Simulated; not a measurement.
# BNH₂+ (quartet): correlated methods under varied settings

What do other methods, bases and active spaces give for BNH₂+ (quartet) at this geometry, and how long do they take?

Program: an electronic-structure code, Gaussian basis. Level of theory: the settings change from run to run. These are calculated values, not measurements.

## 1. The geometry

The geometry is a PBE0/def2-TZVP stationary point (not a proven minimum) of the parent state, kept for this charge and spin.

4 atoms, charge 1, spin multiplicity 4.

Atoms are counted from 1 here; the program's logs count them from 0.

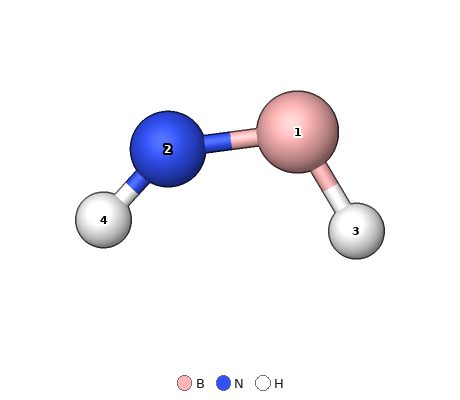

The structure; boron pink, nitrogen blue, hydrogen white; atoms are numbered from 1 in the order of the file.

Coordinates:

```
atom   x (Å)    y (Å)    z (Å)
  B1  0.0000  -0.1240   0.7739
  N2  0.0000  -0.0224  -0.5980
  H3  0.0000   0.9564   1.3306
  H4  0.0000   0.6853  -1.3215
```

## 2. CCSD on ROHF/cc-pVDZ

Contents of in.yaml:

```yaml
crystal:
  periodic: [false, false, false]
  atoms:
    - {symbol: B, position_ang: [0.000000, -0.124007, 0.773899]}
    - {symbol: N, position_ang: [0.000000, -0.022422, -0.597982]}
    - {symbol: H, position_ang: [0.000000, 0.956413, 1.330586]}
    - {symbol: H, position_ang: [0.000000, 0.685254, -1.321528]}
basis:
  gaussian: {orbitals: cc-pVDZ}
total_charge: 1
magnetization: {spin_polarized: false, initial_magnetization: 3}
correlation: {method: ccsd, electrons: valence}
output: {forces: true}
```

On the command line:

```bash
$ dft run in.yaml --threads 1 --pin off --events-out ev --progress --plain --max-ram 2393MiB
```

Standard output (excerpt; [...] marks lines left out):

```text
Functional definition: HF
  name "HF"
  cite "Fock, Z. Phys. 61, 126 (1930) doi:10.1007/BF01340294"
  parent pbe
[...]
355 factors; integrals over basis functions are off by at most 1.1e-3 eV
[...]
mean field -2172.40468212 eV, -79.8343995592 hartree, gradient 2.3e-6 eV, S^2 3.750000; 3 other end points of the search recorded, 0 dependent functions left out
[...]
determinant -2172.40468212 eV, -79.8343995592 hartree, with singles and doubles -2177.41107919 eV, -80.0183812578 hartree
determinant -2169.36036979 eV, -79.7225231446 hartree, with singles and doubles -2174.70324979 eV, -79.9188703632 hartree
determinant -2169.15399332 eV, -79.7149389491 hartree, with singles and doubles -2174.51659329 eV, -79.9120108632 hartree
2 core orbitals not correlated: weight in the atoms' cores, before any rotation towards them, 1.000 or more for the frozen orbitals, at most 0.000 for the correlated occupied ones
reference -2172.40468212 eV, -79.8343995592 hartree; 6, 3 occupied and 30, 33 virtual orbitals, 355 factors
second order -4.02158780 eV of doubles, -0.11728188 eV of singles
cycle   1  -5.00622863 eV  change    1.7e-4 eV  update   1.5e-3
[...]
cycle  10  -5.00740273 eV  change   -1.3e-6 eV  update   6.1e-7
[...]
Total energy: -2177.41208485 eV, -80.0184182153 hartree
Atom 0 at     0.000000    -0.124007     0.773899 Å, force     0.000000    -0.988499     6.523573 eV/Å
Atom 1 at     0.000000    -0.022422    -0.597982 Å, force     0.000000    -0.234373    -5.167340 eV/Å
Atom 2 at     0.000000     0.956413     1.330586 Å, force    -0.000000     0.213553    -0.192025 eV/Å
Atom 3 at     0.000000     0.685254    -1.321528 Å, force    -0.000000     1.009319    -1.164208 eV/Å
Dipole moment:    -0.000000     0.233479    -0.307922 e Å
```

Run time: 1.8 s. Hardware: 1 thread of Arm Neoverse V2, shared host.

From the report: correlation -5.0074 eV; T1 0.033; largest double amplitude 0.04.

## 3. CCSD(T) on ROHF/cc-pVDZ

in.yaml: that of step 2 with these lines changed.

```diff
@@ -11,3 +11,3 @@
 magnetization: {spin_polarized: false, initial_magnetization: 3}
-correlation: {method: ccsd, electrons: valence}
+correlation: {method: ccsd_t, electrons: valence}
 output: {forces: true}
```

Launched as before.

Standard output (excerpt; [...] marks lines left out):

```text
Functional definition: HF
  name "HF"
  cite "Fock, Z. Phys. 61, 126 (1930) doi:10.1007/BF01340294"
  parent pbe
[...]
355 factors; integrals over basis functions are off by at most 1.1e-3 eV
[...]
mean field -2172.40468212 eV, -79.8343995592 hartree, gradient 2.3e-6 eV, S^2 3.750000; 3 other end points of the search recorded, 0 dependent functions left out
[...]
determinant -2172.40468212 eV, -79.8343995592 hartree, with singles and doubles -2177.41107919 eV, -80.0183812578 hartree
determinant -2169.36036979 eV, -79.7225231446 hartree, with singles and doubles -2174.70324979 eV, -79.9188703632 hartree
determinant -2169.15399332 eV, -79.7149389491 hartree, with singles and doubles -2174.51659329 eV, -79.9120108632 hartree
2 core orbitals not correlated: weight in the atoms' cores, before any rotation towards them, 1.000 or more for the frozen orbitals, at most 0.000 for the correlated occupied ones
reference -2172.40468212 eV, -79.8343995592 hartree; 6, 3 occupied and 30, 33 virtual orbitals, 355 factors
second order -4.02158780 eV of doubles, -0.11728188 eV of singles
cycle   1  -5.00622863 eV  change    1.7e-4 eV  update   1.5e-3
[...]
cycle  10  -5.00740273 eV  change   -1.3e-6 eV  update   6.1e-7
perturbative correction -0.10156307 eV, -0.0037323740 hartree
[...]
Total energy: -2177.51364792 eV, -80.0221505893 hartree
Atom 0 at     0.000000    -0.124007     0.773899 Å, force    -0.000000    -1.077938     6.448864 eV/Å
Atom 1 at     0.000000    -0.022422    -0.597982 Å, force    -0.000000    -0.272536    -5.086443 eV/Å
Atom 2 at     0.000000     0.956413     1.330586 Å, force    -0.000000     0.297609    -0.174730 eV/Å
Atom 3 at     0.000000     0.685254    -1.321528 Å, force    -0.000000     1.052865    -1.187691 eV/Å
Dipole moment:     0.000000     0.236938    -0.298719 e Å
```

Run time: 2 s. Hardware: 1 thread of Arm Neoverse V2, shared host.

From the report: correlation -5.1090 eV; T1 0.033; largest double amplitude 0.04.

## 4. HF/cc-pVDZ

in.yaml: that of step 3 with these lines changed.

```diff
@@ -10,4 +10,5 @@
 total_charge: 1
-magnetization: {spin_polarized: false, initial_magnetization: 3}
-correlation: {method: ccsd_t, electrons: valence}
-output: {forces: true}
+magnetization: {spin_polarized: true, initial_magnetization: 3}
+hamiltonian: {xc: hf}
+accuracy: high
+output: {orbitals: {seedname: orbitals}}
```

Same command.

Standard output:

```text
Functional definition: HF
  name "HF"
  cite "Fock, Z. Phys. 61, 126 (1930) doi:10.1007/BF01340294"
  parent pbe
  exchange = exact_x
  correlation = 0
811 factors; integrals over basis functions are off by at most 3.3e-9 eV
mean field evaluation 1: about -2170.1065 eV, gradient 1.7e1 eV
mean field evaluation 2: about -2170.1076 eV, gradient 1.7e1 eV
mean field evaluation 4: about -2172.3518 eV, gradient 2.9e0 eV
mean field evaluation 8: about -2172.5919 eV, gradient 2.1e-1 eV
mean field evaluation 16: about -2168.9843 eV, gradient 3.3e0 eV
mean field -2172.59317887 eV, -79.8413266868 hartree, gradient 2.3e-8 eV, S^2 3.762851; 0 other end points of the search recorded, 0 dependent functions left out
reference -2172.59317887 eV, -79.8413266868 hartree; 8, 5 occupied and 30, 33 virtual orbitals, 811 factors
Total energy: -2172.59317887 eV, -79.8413266868 hartree
```

Wall time 0.27 s (1 thread of Arm Neoverse V2, shared host).

From the report: ⟨S²⟩ of the determinant 3.763 (pure quartet: 3.75).

## 5. CISD/6-31G

Contents of in.yaml:

```yaml
crystal:
  periodic: [false, false, false]
  atoms:
    - {symbol: B, position_ang: [0.000000, -0.124007, 0.773899]}
    - {symbol: N, position_ang: [0.000000, -0.022422, -0.597982]}
    - {symbol: H, position_ang: [0.000000, 0.956413, 1.330586]}
    - {symbol: H, position_ang: [0.000000, 0.685254, -1.321528]}
basis:
  gaussian: {orbitals: 6-31G}
total_charge: 1
magnetization: {spin_polarized: false, initial_magnetization: 3}
hamiltonian: {pseudopotentials: {relativity: scalar}}
correlation: {active_space: {ras: {orbitals: [3, 3, 14], electrons: 9, max_holes: 2, max_particles: 2}, fixed_orbitals: true}}
```

The command is unchanged.

Standard output:

```text
Functional definition: HF
  name "HF"
  cite "Fock, Z. Phys. 61, 126 (1930) doi:10.1007/BF01340294"
  parent pbe
  exchange = exact_x
  correlation = 0
322 factors; integrals over basis functions are off by at most 2.7e-4 eV
mean field evaluation 1: about -2169.6254 eV, gradient 1.9e1 eV
mean field evaluation 2: about -2169.6282 eV, gradient 1.9e1 eV
mean field evaluation 4: about -2172.1341 eV, gradient 3.3e0 eV
mean field evaluation 8: about -2172.3965 eV, gradient 2.0e-1 eV
mean field evaluation 16: about -2168.8890 eV, gradient 6.2e-4 eV
mean field -2172.39691643 eV, -79.8341141753 hartree, gradient 4.7e-6 eV, S^2 3.750000; 2 other end points of the search recorded, 0 dependent functions left out
reference -2172.39691643 eV, -79.8341141753 hartree; 8, 5 occupied and 14, 17 virtual orbitals, 322 factors
state -2175.33112773 eV, -79.9419444515 hartree
Total energy: -2175.33112773 eV, -79.9419444515 hartree
Relativity: scalar
```

Run time: 0.57 s. Hardware: 1 thread of Arm Neoverse V2, shared host.

From the report: 12,843 determinants.

## 6. CCSDT(Q) on UHF/6-31G

Contents of in.yaml:

```yaml
crystal:
  periodic: [false, false, false]
  atoms:
    - {symbol: B, position_ang: [0.000000, -0.124007, 0.773899]}
    - {symbol: N, position_ang: [0.000000, -0.022422, -0.597982]}
    - {symbol: H, position_ang: [0.000000, 0.956413, 1.330586]}
    - {symbol: H, position_ang: [0.000000, 0.685254, -1.321528]}
basis:
  gaussian: {orbitals: 6-31G, point_charges: [{charge: -1.00, position_ang: [2.971, 0.482, 0.894]}]}
total_charge: 1
magnetization: {spin_polarized: true, initial_magnetization: 3}
correlation: {method: ccsdt_q, electrons: all}
scf: {lower_state_search: off}
output: {forces: true}
```

Same command.

Standard output (excerpt; [...] marks lines left out):

```text
Functional definition: HF
  name "HF"
  cite "Fock, Z. Phys. 61, 126 (1930) doi:10.1007/BF01340294"
  parent pbe
[...]
512 factors; integrals over basis functions are off by at most 1.3e-7 eV
[...]
mean field -2176.17579028 eV, -79.9729852280 hartree, gradient 1.8e-6 eV, S^2 3.761690; 0 other end points of the search recorded, 0 dependent functions left out
reference -2176.17579028 eV, -79.9729852280 hartree; 8, 5 occupied and 14, 17 virtual orbitals, 512 factors
second order -2.32036954 eV of doubles, -0.00000000 eV of singles
cycle   1  -2.71550881 eV  change   -4.0e-1 eV  update   5.6e-2
[...]
cycle  18  -3.04438817 eV  change   -3.7e-7 eV  update   8.5e-7
perturbative correction -0.00276922 eV, -0.0001017670 hartree
[...]
Total energy: -2179.22294768 eV, -80.0849661969 hartree
Atom 0 at     0.000000    -0.124007     0.773899 Å, force     0.851278    -0.830181     7.188659 eV/Å
Atom 1 at     0.000000    -0.022422    -0.597982 Å, force     0.293405     0.102107    -5.768609 eV/Å
Atom 2 at     0.000000     0.956413     1.330586 Å, force     0.018386     0.158821    -0.126319 eV/Å
Atom 3 at     0.000000     0.685254    -1.321528 Å, force     0.303231     0.769026    -0.888554 eV/Å
Dipole moment:     0.142732     0.275144    -0.250389 e Å
Checks for a lower state left out: starts, cluster_reference, orbital_swaps, neighbouring_geometries, increment
```

Run time: 31 s. Hardware: 1 thread of Arm Neoverse V2, shared host; peak memory 0.49 GiB.

From the report: ⟨S²⟩ of the determinant 3.762 (pure quartet: 3.75); correlation -3.0472 eV; T1 0.023; largest double amplitude 0.05.

## 7. All runs side by side

Where basis and cores are those of an earlier UCCSDT(Q)/cc-pVDZ run (-2177.5445 eV), and the state is the same kind, the miss against it is given.

```
                                        level         correlated  functions  energy (eV)  from UCCSDT(Q) (meV)    time
                         CCSD on ROHF/cc-pVDZ            valence         38   -2177.4121                 132.4   1.8 s
                      CCSD(T) on ROHF/cc-pVDZ            valence         38   -2177.5136                  30.8     2 s
                                   HF/cc-pVDZ                            38   -2172.5932                4951.3  0.27 s
                  CISD/6-31G (relativity set)  outside noble gas         22   -2175.3311                        0.57 s
CCSDT(Q) on UHF/6-31G (beside a point charge)                all         22   -2179.2229                          31 s
```

## 8. Results

| quantity | value |
| --- | --- |
| runs | 5 |
| quickest | HF/cc-pVDZ, 0.27 s |
| slowest | CCSDT(Q) on UHF/6-31G (beside a point charge), 31 s |

**Reading.** Total energies in different bases, with other cores or another treatment of relativity can't be set against each other. CCSDT(Q) on UHF/6-31G (beside a point charge) took 113 times as long as HF/cc-pVDZ; the jobs differ in more than the method. Among the correlated runs with a miss given, it spans +31 to +132 meV. Hartree-Fock, CASSCF and CASCI lack dynamic correlation by design, so their misses are mostly that.
